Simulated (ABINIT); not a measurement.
# LiBr (Fm-3m): G0W0 in ABINIT against the bands in the screening, part 2 of 2

How does the gap of LiBr (Fm-3m) converge in the bands in the screening?

ABINIT 10.8.3; PBE and many-body steps on it, plane waves. Known limits of the many-body steps: not at the basis limit; no spin-orbit coupling; coarse k mesh.

So far. Step 2 (Screening, 4×4×4 mesh, 13 bands, screening to 130.6 eV): Local fields lower ε∞ by 15 %. On a Γ-centred mesh this coarse the value itself is usually too large, while a short band sum pulls it down. Step 3 (13 bands): The gap on the mesh goes from 4.94 eV to 7.02 eV, a correction of +2.08 eV.

## 5. 36 bands

This step: G0W0 on PBE, plane waves, norm-conserving pseudopotentials.

Input file run.abi:

```
acell 3*1.0 Angstrom
rprim 
  0.000000000000 2.750650000000 2.750650000000
  2.750650000000 0.000000000000 2.750650000000
  2.750650000000 2.750650000000 0.000000000000
ntypat 2
znucl 3 35
natom 2
typat 1 2
xred 
  0.000000000000 0.000000000000 0.000000000000
  0.500000000000 0.500000000000 0.500000000000
pp_dirpath "pseudos"
pseudos "Li.upf, Br.upf"
ecut 33
ngkpt 4 4 4
nshiftk 1
shiftk 0 0 0
kptopt 1
chksymbreak 0
istwfk *1
occopt 1
irdwfk 1
optdriver 4
nband 36
gwcalctyp 0
ecutsigx 33
symsigma 1
nkptgw 1
kptgw 
  0.0000000000 0.0000000000 0.0000000000
bdgw 
  3 9
ecuteps 4.8
irdscr 1
ppmodel 1
indata_prefix "in"
outdata_prefix "out"
tmpdata_prefix "tmp"
```

Run with:

```sh
$ OMP_NUM_THREADS=1 mpirun -n 4 abinit run.abi > log
```

The program printed:

```text
.Version 10.8.3 of ABINIT. v10.8.2 released Aug 2026.

 Symmetries : space group Fm -3 m (#225); Bravais cF (face-center cubic)
[... echo of the input left out ...]
== DATASET  1 ==================================================================
-   mpi_nproc: 4, omp_nthreads: 1 (-1 if OMP is not activated)

--- !DatasetInfo
iteration_state: {dtset: 1, }
dimensions: {natom: 2, nkpt: 8, mband: 36, nsppol: 1, nspinor: 1, nspden: 1, mpw: 2637, }
cutoff_energies: {ecut:  33.0, pawecutdg:  -1.0, }
electrons: {nelect:   1.00000000E+01, charge:   0.00000000E+00, occopt:   1.00000000E+00, tsmear:   1.00000000E-02, }

 SIGMA: Calculation of the GW corrections

 Based on a program developped by R.W. Godby, V. Olevano, G. Onida, and L. Reining.
 Incorporated in ABINIT by V. Olevano, G.-M. Rignanese, and M. Torrent.
.Using double precision arithmetic ; gwpc =  8

[... cell and pseudopotentials left out ...]
--------------------------------------------------------------------------------

 ==== K-mesh for the wavefunctions ====
 Number of points in the irreducible wedge :     8
[... list of points left out ...]
 Together with 48 symmetry operations and time-reversal symmetry
 yields    64 points in the full Brillouin Zone.

 ==== Q-mesh for screening function ====
 Number of points in the irreducible wedge :     8
[... list of points left out ...]
 Together with 48 symmetry operations and time-reversal symmetry
 yields    64 points in the full Brillouin Zone.

 vcoul_init : cutoff-mode = AUXILIARY_FUNCTION
 q-points for optical limit:   1
     1)      0.000010    0.000020    0.000030
 setmesh: FFT mesh size selected  =    40x   40x   40
          total number of points  =        64000

 Number of electrons calculated from density =   10.0000; Expected =   10.0000
[...]
number of q-points in BZ                           64
 number of frequencies for dSigma/dE                 9
 frequency step for dSigma/dE [eV]                0.25
 number of omega for Sigma on real axis              0
 max omega for Sigma on real axis  [eV]           0.00
 zcut for avoiding poles [eV]                     0.10

 EPSILON^-1 parameters (SCR file):
 dimension of the eps^-1 matrix on file            137
 dimension of the eps^-1 matrix used               137
 number of plane-waves for wavefunctions          2637
 number of bands                                    36
 number of q-points in IBZ                           8
 number of frequencies                               2
 number of real frequencies                          1
 number of imag frequencies                          1

 matrix elements of self-energy operator (all in [eV])

 Perturbative Calculation

--- !SelfEnergy_ee
iteration_state: {dtset: 1, }
kpoint     : [   0.000,    0.000,    0.000, ]
spin       : 1
KS_gap     :    4.938
QP_gap     :    6.873
Delta_QP_KS:    1.935
data: !SigmaeeData |
     Band     E0 <VxcDFT>   SigX SigC(E0)      Z dSigC/dE  Sig(E)    E-E0       E
        3   0.621 -13.199 -16.749   2.268   0.810  -0.234 -14.238  -1.039  -0.418
        4   0.621 -13.199 -16.749   2.268   0.810  -0.234 -14.238  -1.039  -0.418
        5   0.621 -13.199 -16.749   2.268   0.810  -0.234 -14.238  -1.039  -0.418
        6   5.559  -8.498  -4.276  -3.159   0.842  -0.187  -7.602   0.896   6.455
        7  11.140  -8.410  -3.721  -3.345   0.833  -0.200  -7.290   1.120  12.260
        8  11.140  -8.410  -3.721  -3.345   0.833  -0.200  -7.290   1.120  12.260
        9  11.140  -8.410  -3.721  -3.345   0.833  -0.200  -7.290   1.120  12.260

== END DATASET(S) ==============================================================
================================================================================

 -outvars: echo values of variables after computation  --------
           etotal      0.0000000000E+00
            nband          36
             nkpt           8
          spgroup         225
 [... the other variables as echoed above ...]

 Calculation completed.
```

The job ended after 2.5 s (4 MPI ranks of Arm Neoverse V1, shared host; peak memory 0.14 GiB).

This step gave:

* G0W0 gap on the points computed: 6.873 eV
* starting gap on the mesh: 4.938 eV
* k of the valence top: 0, 0, 0
* k of the conduction bottom: 0, 0, 0
* Z at the valence top: 0.81
* Z at the conduction bottom: 0.842
* least direct G0W0 gap on the computed points: 6.873 eV

Against the run before, the gap moves by −0.149 eV.

## 6. Screening, 4×4×4 mesh, 77 bands, screening to 130.6 eV

This step: RPA screening on PBE, plane waves, norm-conserving pseudopotentials.

run.abi: that of step 5 with these lines changed.

```diff
@@ -23,15 +23,8 @@
 irdwfk 1
-optdriver 4
-nband 36
-gwcalctyp 0
-ecutsigx 33
-symsigma 1
-nkptgw 1
-kptgw 
-  0.0000000000 0.0000000000 0.0000000000
-bdgw 
-  3 9
+optdriver 3
+nband 77
 ecuteps 4.8
-irdscr 1
-ppmodel 1
+inclvkb 2
+awtr 1
+symchi 1
 indata_prefix "in"
```

The program printed:

```text
.Version 10.8.3 of ABINIT. v10.8.2 released Aug 2026.

 Symmetries : space group Fm -3 m (#225); Bravais cF (face-center cubic)
[... echo of the input left out ...]
== DATASET  1 ==================================================================
-   mpi_nproc: 4, omp_nthreads: 1 (-1 if OMP is not activated)

--- !DatasetInfo
iteration_state: {dtset: 1, }
dimensions: {natom: 2, nkpt: 8, mband: 77, nsppol: 1, nspinor: 1, nspden: 1, mpw: 2637, }
cutoff_energies: {ecut:  33.0, pawecutdg:  -1.0, }
[...]
--------------------------------------------------------------------------------
[... chi0 elements left out ...]
 For q-point:  0.000010 0.000020 0.000030
  dielectric constant =   3.3406
  dielectric constant without local fields =   3.9509

  Average fulfillment of the sum rule on Im[epsilon] for q-point    1 :     82.15  [%]
[... wings left out ...]
  q-point number  2        q = ( 0.250000, 0.000000, 0.000000) [r.l.u.]
--------------------------------------------------------------------------------
[... chi0 elements left out ...]
  Average fulfillment of the sum rule on Im[epsilon] for q-point    2 :     91.41  [%]

 [... 6 further q-points ...]
```

Run time: 6 s. Hardware: 4 MPI ranks; peak memory 0.56 GiB; 24 s of CPU time.

This step gave:

| Property | Result |
| --- | --- |
| ε∞ with local fields, on this mesh, along the program's q direction | 3.341 |
| the same without local fields | 3.951 |
| plasma frequency | 18.20 eV |
| plane waves in the screening matrix | 137 |

## 7. 77 bands

This step: G0W0 on PBE, plane waves, norm-conserving pseudopotentials.

run.abi: that of step 6 with these lines changed.

```diff
@@ -23,8 +23,15 @@
 irdwfk 1
-optdriver 3
-nband 77
+optdriver 4
+nband 36
+gwcalctyp 0
+ecutsigx 33
+symsigma 1
+nkptgw 1
+kptgw 
+  0.0000000000 0.0000000000 0.0000000000
+bdgw 
+  3 9
 ecuteps 4.8
-inclvkb 2
-awtr 1
-symchi 1
+irdscr 1
+ppmodel 1
 indata_prefix "in"
```

The program printed:

```text
.Version 10.8.3 of ABINIT. v10.8.2 released Aug 2026.

 Symmetries : space group Fm -3 m (#225); Bravais cF (face-center cubic)
[... echo of the input left out ...]
== DATASET  1 ==================================================================
-   mpi_nproc: 4, omp_nthreads: 1 (-1 if OMP is not activated)

--- !DatasetInfo
iteration_state: {dtset: 1, }
dimensions: {natom: 2, nkpt: 8, mband: 36, nsppol: 1, nspinor: 1, nspden: 1, mpw: 2637, }
cutoff_energies: {ecut:  33.0, pawecutdg:  -1.0, }
[...]
7  11.140  -8.410  -3.721  -3.401   0.835  -0.198  -7.334   1.076  12.216
        8  11.140  -8.410  -3.721  -3.401   0.835  -0.198  -7.334   1.076  12.216
        9  11.140  -8.410  -3.721  -3.401   0.835  -0.198  -7.334   1.076  12.216

== END DATASET(S) ==============================================================
================================================================================

 -outvars: echo values of variables after computation  --------
           etotal      0.0000000000E+00
            nband          36
             nkpt           8
          spgroup         225
 [... the other variables as echoed above ...]

 Calculation completed.
```

Run time: 2.6 s. Hardware: 4 MPI ranks; peak memory 0.13 GiB.

Numbers from this step:

```
G0W0 gap on the points computed              : 6.886 eV
starting gap on the mesh                     : 4.938 eV
k of the valence top                         : 0, 0, 0
k of the conduction bottom                   : 0, 0, 0
least direct G0W0 gap on the computed points : 6.886 eV
```

Against the run before, the gap moves by +0.013 eV.

## 8. Side by side

Times are wall times on 4 MPI ranks of Arm Neoverse V1, shared host, good to a factor of about two. A run's time includes the screening step that it read.

| run | mesh | bands | screening cutoff (eV) | DFT gap (eV) | gap on the mesh (eV) | direct (eV) | ε∞ used | time |
| --- | --- | --- | --- | --- | --- | --- | --- | --- |
| 13 bands | 4×4×4 | 36 | 130.6 | 4.938 | 7.022 | 7.022 | 3.32 | 4.9 s |
| 36 bands | 4×4×4 | 36 | 130.6 | 4.938 | 6.873 | 6.873 | 3.34 | 6.2 s |
| 77 bands | 4×4×4 | 36 | 130.6 | 4.938 | 6.886 | 6.886 | 3.34 | 8.6 s |

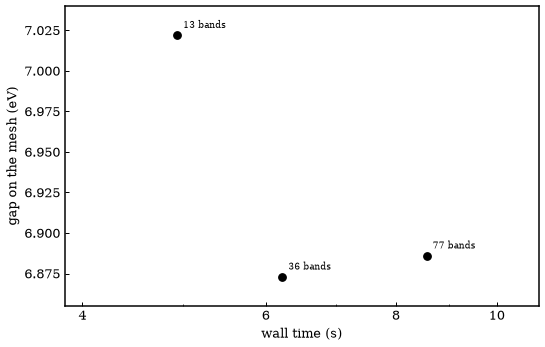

Result against wall time.

## 9. What came out

```
13 bands     : 7.022 eV
36 bands     : 6.873 eV
77 bands     : 6.886 eV
known limits : not at the basis limit; no spin-orbit coupling; coarse k mesh
```

**Reading.** The setting moved: bands in the screening. From 13 bands to 77 bands the gap moves by −0.14 eV. The last step still moves it by +0.013 eV. Bands and screening cutoff are coupled, so a series along one setting does not show full convergence. Bands and cutoff are finite, so the gap is not at the basis limit. The miss can reach some tenths of an eV and take either sign; the mesh is an error of its own. In the G0W0 runs levels were corrected at 1 k point alone, so a gap called «on the mesh» is the least over those, and an edge elsewhere would be missed. The 4×4×4 mesh is coarse for this cell, which bears on the long-range parts of exchange and screening. The many-body steps are scalar-relativistic: spin-orbit coupling is not in them.

[Paths, hosts, dates, memory and timing lines, banners, echoed tables and standing remarks are left out of the program output.]

[Logs are printed without paths, hosts, clocks, repeated set-up lines and the standing remarks that a program may print on its own settings, such as how far it seeks lower states.]

[Runs of the session that timed out or met a known fault of the program may be left out.]

[Hosts, paths, dates, database ids (printed as entryN), source tags and the programs' standing remarks are cut or masked in the printed files.]

[G0W0 gaps are taken among the corrected bands and points alone; a level outside them can change the order at an edge.]

[Where the unnamed code stands beside ABINIT at settings called matched, ABINIT's density can come from a denser mesh and the files from another edition; pairs whose starting gaps differed by over 0.03 eV were left out, so agreement reads better than it is.]
